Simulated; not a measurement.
Run report: MgF$_{2}$, field-gradient calculation

The run: field-gradient calculation of MgF$_{2}$ (Pa-3, 12 atoms in the cell). Method and program: DFT, r2SCAN, plane-wave PAW, default files, scalar-relativistic, frozen cores, no spin polarisation.

The structure derives from a Materials Project entry. It belongs to a series of runs on one base structure; here: functional r2SCAN. Figures and captions count atoms from 1; the log counts them from 0 in places.

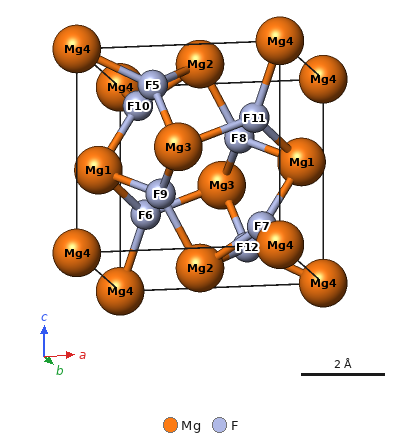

Fig. 1: The structure (ball-and-stick view of the cell of the calculation, seen at an oblique angle; atoms are numbered from 1 in the order of the input). Near neighbours in the crystal (not all of them lie inside the picture): Mg has 6 F at 2.05 Å; F has 3 Mg at 2.05 Å.

## Input file
```yaml
crystal:
  lattice:
    - [5.012339, 0.0, 0.0]
    - [0.0, 5.012339, 0.0]
    - [0.0, 0.0, 5.012339]
  atoms:
    - { symbol: Mg, position: [0.0, 0.5, 0.5] }
    - { symbol: Mg, position: [0.5, 0.5, 0.0] }
    - { symbol: Mg, position: [0.5, 0.0, 0.5] }
    - { symbol: Mg, position: [0.0, 0.0, 0.0] }
    - { symbol: F, position: [0.339927, 0.160073, 0.839927] }
    - { symbol: F, position: [0.160073, 0.839927, 0.339927] }
    - { symbol: F, position: [0.839927, 0.339927, 0.160073] }
    - { symbol: F, position: [0.660073, 0.660073, 0.660073] }
    - { symbol: F, position: [0.339927, 0.339927, 0.339927] }
    - { symbol: F, position: [0.160073, 0.660073, 0.839927] }
    - { symbol: F, position: [0.839927, 0.160073, 0.660073] }
    - { symbol: F, position: [0.660073, 0.839927, 0.160073] }
kpoints:
  mp_grid: { grid: [5, 5, 5] }
scf:
  occupations: { method: fermi_dirac, width: 0.02 }
hamiltonian:
  xc: r2scan
  pseudopotentials: { kind: paw, frozen_core: stored }
output:
  forces: true
  stress: true
  populations: true
  efg: { quadrupole_moments_barn: { Mg: 0.1994 } }
```

Hardware: 1 thread of AMD EPYC (Zen 5), 64 GiB of memory available, shared host.

Command:
```bash
dft run input.yaml --threads 1 --pin off --max-ram 3072MiB --backend cpu --events-out ev --progress --plain --runs-dir out
```

## Log
```
Engine: dft, x86_64-unknown-linux-gnu
Pseudopotentials: kind: paw
Pseudopotential: Mg, paw, valence charge 10, recommended cutoff 500 eV (meta_gga), Mg.paw
Pseudopotential: F, paw, valence charge 7, recommended cutoff 500 eV (meta_gga), F.paw
Functional definition: r2SCAN
  parameter k0 = 0.174
  parameter k1 = 0.065
  parameter a1 = 4.9479
  exchange = r2scan_x(k0 = k0, k1 = k1, a1 = a1)
  correlation = r2scan_c
Crystal: 12 atoms, lattice volume = 125.928 Å³
Basis set: ecut = 500 eV, 3191 PW (Γ), exchange–correlation on 160×160×160 points (64 copies of the dense FFT grid, shifted against one another)
Bands: 60, of which v1, the nominal top of the filled ones, is band 48 counted from 1 (47 counted from 0)
Symmetry: 24 space group operations
Space group: Pa-3 (ITA 205), of the structure as read, at distance tolerance 5.0e-5 Å
k-points: 11 of 125
Non-local potential: Mg, projectors of the file, l = 0: 3, l = 1: 2, l = 2: 1
Non-local potential: F, projectors of the file, l = 0: 2, l = 1: 2, l = 2: 1
PAW form: soft (Blöchl's): semilocal exchange-correlation on the pseudo side does not see the compensation charge
PAW frozen core: Mg, as the file was generated: the input asks for it (`frozen_core: stored`)
PAW frozen core: F, as the file was generated: the input asks for it (`frozen_core: stored`)
PAW one-centre angular grid: Mg, 302 points (default); XC on 224 Gauss nodes
PAW one-centre angular grid: F, 302 points (default); XC on 160 Gauss nodes
Initial density: superposition of atomic densities (neutral atoms: chi_scale 0, normalization atom), corrected by the library's trained network
Initial wavefunctions: pseudopotential atomic-orbital guess
Functional: x = r2scan, c = r2scan; τ floored in thin density (d = 2e-4 eV/Å³)
SCF iter   1: F=—  HF=-14205.498295 eV  |F-HF|=—  |Δ(HF+E_count)|=         —  Δρ=9.57e-3  dr2=7.74e-2  dr2_τ=2.70e-1  ethr=1.77e-3  ⟨swp⟩=6.5  Hψ=2788  notcnv=0  defer=15
preconditioner: auto → Resta (q_TF=auto, 2.608 Å⁻¹)  ε∞=2.6  [insulator: Δε(μ)=7.831 eV  Ē_g=20.792 eV  σ=0.020 eV  W_gap=1.00  n_scr=32 (ndim 8)  ℏωp=26.5 eV  f_vac=0.013  D(μ)=0.00/eV (n_scr^D=0)  ε∞_Penn≈2.6]
SCF iter   2: F=—  HF=-14205.727568 eV  |F-HF|=—  |Δ(HF+E_count)|=   2.29e-1  Δρ=4.27e-3  dr2=1.05e-2  dr2_τ=1.84e-3  ethr=8.07e-5  ⟨swp⟩=3.0  Hψ=1381  notcnv=0  defer=60
SCF iter   3: F=—  HF=-14205.727689 eV  |F-HF|=—  |Δ(HF+E_count)|=   1.20e-4  Δρ=1.30e-3  dr2=1.45e-3  dr2_τ=1.61e-4  ethr=1.09e-5  ⟨swp⟩=3.0  Hψ=919  notcnv=0  defer=60
SCF iter   4: F=—  HF=-14205.727486 eV  |F-HF|=—  |Δ(HF+E_count)|=   2.02e-4  Δρ=3.30e-4  dr2=6.12e-5  dr2_τ=1.02e-5  ethr=1.51e-6  ⟨swp⟩=2.7  Hψ=952  notcnv=0  defer=60
SCF iter   5: F=—  HF=-14205.727485 eV  |F-HF|=—  |Δ(HF+E_count)|=   1.03e-6  Δρ=6.06e-5  dr2=3.18e-6  dr2_τ=6.39e-7  ethr=6.38e-8  ⟨swp⟩=2.0  Hψ=866  notcnv=0  defer=60
SCF iter   6: F=-14205.727487 eV  HF=-14205.727486 eV  |F-HF|=4.95e-8  |Δ(HF+E_count)|=   1.20e-6  Δρ=8.51e-6  dr2=5.11e-8  dr2_τ=1.63e-8  ethr=1.04e-10  ⟨swp⟩=10.2  Hψ=3673  notcnv=0
SCF 1 converged in 6 iterations: F = -14205.727487 eV  dr2 = 5.11e-8
  greatest PAW one-centre occupation: 1.000 electrons in one spin orbital (limit 2), on the Mg atom at site 2 (counted from 0), in its partial waves of l = 0
SCF converged after 6 iterations
Free energy (F): -14205.727487 eV
Harris-Foulkes:  -14205.727486 eV  (|F-HF|=4.95e-8)
Internal energy: -14205.727487 eV  (E = F + TS)
E sigma→0 (E₀):  -14205.727487 eV
Fermi energy:    6.274936 eV
--- Per-component energies (eV) ---
  E_band       = -1701.541191
  E_kinetic    = 1981.079006
  E_local      = -10031.703866  (includes V_loc(G=0)·N_el)
  E_nonlocal   = 963.323580
  E_hartree    = 3568.438518
  E_xc         = -749.484292
  E_vxc        = -1097.823941  (∫ρ·V_xc dr)
  E_paw        = -2812.255189  (= ΣΔE_a)
  E_vpaw       = -733.087027  (= ΣTr[D̂ρ^β])
  E_aug_tail   = 0.007682  (compensation charges beyond the density's cutoff)
  E_vtau       = 79.779950  (kinetic-family band-sum trace: ∫τ·v_τ [+ j·A + Jᵃ·Aᵃ] dr)
  E_ewald      = -7125.132926
  E_smearing   = -0.000000  (= −TS)
  E_closure    = -0.000000  (closes the sum)
  Σ components = -14205.727487   (vs F -14205.727487, Δ=0.00e0)
--- Forces (eV/Å), atoms counted from 1 ---
  atom   1  Mg     0.00000000    -0.00000000    -0.00000000
  atom   2  Mg     0.00000000    -0.00000000    -0.00000000
  atom   3  Mg     0.00000000    -0.00000000     0.00000000
  atom   4  Mg     0.00000000    -0.00000000     0.00000000
  atom   5  F     -0.00463238     0.00463238    -0.00463238
  atom   6  F      0.00463238    -0.00463238    -0.00463238
  atom   7  F     -0.00463238    -0.00463238     0.00463238
  atom   8  F      0.00463238     0.00463238     0.00463238
  atom   9  F     -0.00463238    -0.00463238    -0.00463238
  atom  10  F      0.00463238     0.00463238    -0.00463238
  atom  11  F     -0.00463238     0.00463238     0.00463238
  atom  12  F      0.00463238    -0.00463238     0.00463238
  max |Σ_I F_I| component: 8.67e-19 eV/Å
--- Stress (GPa, compression-positive) ---
       -4.877195      -0.000000       0.000000
       -0.000000      -4.877195       0.000000
        0.000000       0.000000      -4.877195
  P = ⅓ Tr σ = -4.8772 GPa (-48.772 kbar)
--- PAW observables at the nuclei: V_zz in 10²¹ V/m², potentials from the cell's mean, atoms counted from 1 ---
  atom   1  Mg V_zz =    +1.305082   η = 0.0000   by run symmetry: allowed   C_q = +6.2924 MHz
            electrostatic potential = -1101.314836 V   contact ρ = none
  atom   2  Mg V_zz =    +1.305082   η = 0.0000   by run symmetry: allowed   C_q = +6.2924 MHz
            electrostatic potential = -1101.314836 V   contact ρ = none
  atom   3  Mg V_zz =    +1.305082   η = 0.0000   by run symmetry: allowed   C_q = +6.2924 MHz
            electrostatic potential = -1101.314836 V   contact ρ = none
  atom   4  Mg V_zz =    +1.305082   η = 0.0000   by run symmetry: allowed   C_q = +6.2924 MHz
            electrostatic potential = -1101.314836 V   contact ρ = none
  atom   5  F  V_zz =    -5.132584   η = 0.0000   by run symmetry: allowed
            electrostatic potential = -736.977891 V   contact ρ = none
  atom   6  F  V_zz =    -5.132584   η = 0.0000   by run symmetry: allowed
            electrostatic potential = -736.977891 V   contact ρ = none
  atom   7  F  V_zz =    -5.132584   η = 0.0000   by run symmetry: allowed
            electrostatic potential = -736.977891 V   contact ρ = none
  atom   8  F  V_zz =    -5.132584   η = 0.0000   by run symmetry: allowed
            electrostatic potential = -736.977891 V   contact ρ = none
  atom   9  F  V_zz =    -5.132584   η = 0.0000   by run symmetry: allowed
            electrostatic potential = -736.977891 V   contact ρ = none
  atom  10  F  V_zz =    -5.132584   η = 0.0000   by run symmetry: allowed
            electrostatic potential = -736.977891 V   contact ρ = none
  atom  11  F  V_zz =    -5.132584   η = 0.0000   by run symmetry: allowed
            electrostatic potential = -736.977891 V   contact ρ = none
  atom  12  F  V_zz =    -5.132584   η = 0.0000   by run symmetry: allowed
            electrostatic potential = -736.977891 V   contact ρ = none
--- Band table (eV; the first three rows and the last of 11) ---
  k-point 0: bands = ["-71.2467", "-71.2458", "-71.2458", "-71.2458", "-36.3983", "-36.3944", "-36.3944", "-36.3944", "-36.3532", "-36.3532", "-36.3532", "-36.3414", "-36.3414", "-36.3389", "-36.3389", "-36.3389", "-19.4047", "-18.6837", "-18.6837", "-18.6837", "-18.5180", "-18.5180", "-18.5180", "-18.1842", "-0.9330", "-0.9330", "-0.9330", "-0.4285", "-0.4285", "-0.4285", "-0.0945", "-0.0945", "0.3386", "0.3386", "0.3386", "1.3176", "1.5284", "1.5284", "1.6062", "1.6062", "1.6062", "1.6217", "1.6217", "1.6217", "2.1519", "2.4168", "2.4168", "2.4168", "10.0883", "15.8446", "15.8446", "15.8446", "16.7602", "16.7602", "16.7602", "18.4214", "18.4214", "18.4214", "18.5136", "18.5136"]
  k-point 1: bands = ["-71.2467", "-71.2459", "-71.2458", "-71.2458", "-36.3978", "-36.3947", "-36.3941", "-36.3941", "-36.3525", "-36.3523", "-36.3522", "-36.3426", "-36.3411", "-36.3400", "-36.3399", "-36.3391", "-19.3462", "-18.7778", "-18.6682", "-18.6614", "-18.5340", "-18.5129", "-18.4866", "-18.2168", "-1.0255", "-0.8706", "-0.7067", "-0.5702", "-0.3753", "-0.3090", "-0.2183", "0.0624", "0.3049", "0.3164", "0.5714", "1.2173", "1.3205", "1.4086", "1.5560", "1.5602", "1.5788", "1.6321", "1.6691", "1.8040", "2.0504", "2.3406", "2.3648", "2.4060", "10.5339", "14.6409", "15.8601", "16.0904", "16.6934", "16.8639", "17.4786", "17.8587", "17.9894", "18.3833", "18.4897", "18.5165"]
  k-point 2: bands = ["-71.2464", "-71.2461", "-71.2458", "-71.2458", "-36.3967", "-36.3955", "-36.3937", "-36.3937", "-36.3508", "-36.3505", "-36.3494", "-36.3457", "-36.3423", "-36.3420", "-36.3405", "-36.3398", "-19.1876", "-18.9755", "-18.6272", "-18.6048", "-18.5758", "-18.5432", "-18.4040", "-18.3011", "-1.0650", "-0.9238", "-0.5918", "-0.3889", "-0.2431", "-0.1625", "-0.0724", "0.1606", "0.2110", "0.4184", "0.7229", "0.8873", "0.9993", "1.3238", "1.3757", "1.5429", "1.5843", "1.5900", "1.7240", "1.8424", "2.0382", "2.2266", "2.3420", "2.3767", "11.6507", "13.0932", "16.0585", "16.4539", "16.6389", "17.1162", "17.1488", "17.4874", "17.5436", "17.5771", "18.5242", "18.7128"]
  k-point 10: bands = ["-71.2461", "-71.2460", "-71.2460", "-71.2460", "-36.3961", "-36.3956", "-36.3956", "-36.3955", "-36.3510", "-36.3501", "-36.3501", "-36.3497", "-36.3398", "-36.3398", "-36.3388", "-36.3388", "-18.8535", "-18.7224", "-18.7070", "-18.7070", "-18.6013", "-18.6013", "-18.5791", "-18.5000", "-0.6419", "-0.6419", "-0.6075", "-0.5396", "0.1084", "0.1084", "0.1429", "0.3366", "0.5421", "0.5421", "0.6921", "0.6921", "1.0743", "1.0743", "1.2480", "1.2480", "1.4488", "1.5440", "1.5589", "1.5589", "1.9851", "1.9915", "2.0307", "2.0307", "13.8412", "14.8067", "14.8067", "14.8798", "15.5920", "15.6621", "15.6621", "16.2750", "19.0481", "19.0481", "19.2321", "19.2321"]
--- Löwdin populations: 12 sites ---
  site symbol       q [e]
     0     Mg      8.3318
     1     Mg      8.3318
     2     Mg      8.3318
     3     Mg      8.3318
     4      F      7.7859
     5      F      7.7859
     6      F      7.7859
     7      F      7.7859
     8      F      7.7859
     9      F      7.7859
    10      F      7.7859
    11      F      7.7859
  spilling = 0.004012 (of n_electrons = 96.000000)
```

## File populations.tsv
```
# site	symbol	l	j	q
# orbitals = lowdin
# n_electrons = 96.000000
# spilling = 0.004012
0	Mg	0_2S	-	1.998374
0	Mg	0_3S	-	0.333771
0	Mg	1_2P	-	5.999699
1	Mg	0_2S	-	1.998374
1	Mg	0_3S	-	0.333771
1	Mg	1_2P	-	5.999699
2	Mg	0_2S	-	1.998374
2	Mg	0_3S	-	0.333771
2	Mg	1_2P	-	5.999699
3	Mg	0_2S	-	1.998374
3	Mg	0_3S	-	0.333771
3	Mg	1_2P	-	5.999699
4	F	0_2S	-	1.931723
4	F	1_2P	-	5.854208
5	F	0_2S	-	1.931723
5	F	1_2P	-	5.854208
6	F	0_2S	-	1.931723
6	F	1_2P	-	5.854208
7	F	0_2S	-	1.931723
7	F	1_2P	-	5.854208
8	F	0_2S	-	1.931723
8	F	1_2P	-	5.854208
9	F	0_2S	-	1.931723
9	F	1_2P	-	5.854208
10	F	0_2S	-	1.931723
10	F	1_2P	-	5.854208
11	F	0_2S	-	1.931723
11	F	1_2P	-	5.854208
```

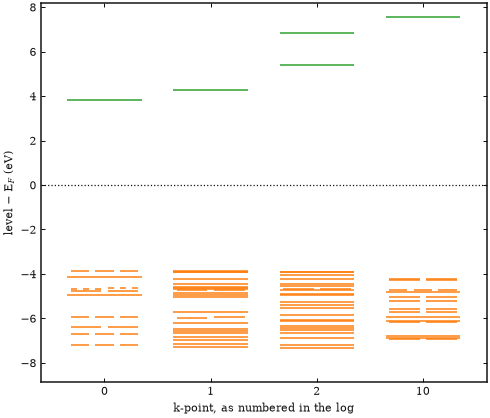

Fig. 2: Kohn–Sham levels near the Fermi level (dotted) at the few k-points that the log prints; levels within 0.02 eV of each other stand side by side. Among these points the highest filled and lowest empty levels are 7.67 eV apart, which is the gap on the mesh.

## Key numbers

| quantity | value |
| --- | --- |
| outcome | converged |
| space group (tolerance 0.01 Å) | Pa-3 (205) |
| electrons treated | 96 |
| free energy | −14205.7275 eV |
| Fermi energy | 6.275 eV |
| gap on the k-point mesh | 7.67 eV |
| pressure | −4.88 GPa |
| field gradient V_zz (10²¹ V/m²) | Mg 1.31, Mg 1.31, Mg 1.31, Mg 1.31, F −5.13, F −5.13, F −5.13, F −5.13 (the first 8 of 12 sites) |
| largest force (length of the vector), held atoms and coordinates included | 0.008 eV/Å |
| wall time | 3.9 s |
| peak memory | 0.72 GiB |
